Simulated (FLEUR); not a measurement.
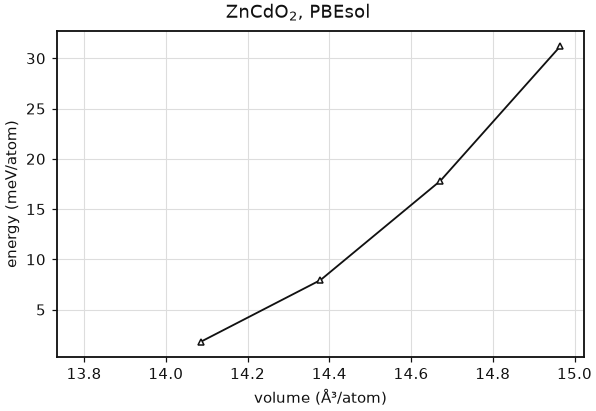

The plot gives the computed energy against volume for ZnCdO₂, space group P3m1 (No. 156).

Cell as given: a = 3.446 Å, b = 3.446 Å, c = 5.705 Å, α = 90.00°, β = 90.00°, γ = 120.00°; 4 atoms.

How it was computed, with FLEUR MaX-R8.1 (later development tree): all-electron LAPW DFT, no spin polarisation; energies at scaled volumes of the given cell, shape and fractions fixed, counted from the fit's minimum, third-order Birch-Murnaghan fit. Level: PBEsol.

```json
{"setting": "k mesh", "value": "9×9×5"}
{"setting": "occupations", "value": "Fermi–Dirac"}
{"setting": "smearing width", "value": "0.05 eV"}
{"setting": "potentials", "value": "all electron"}
{"setting": "program settings", "value": "basis FLAPW, kmax 5.16 1/bohr"}
```

The point at volume 13.79 Å³/atom is left out of the plot. What does the calculation give there?

```tsv
volume (Å³/atom)	energy (meV/atom)
13.79	0.04
```

Keep in mind: the fit and the printed pressures don't fully agree, or the minimum lies near the end of the range; shape and atomic fractions are frozen while scaling, which makes layered, chain and framework solids too stiff.
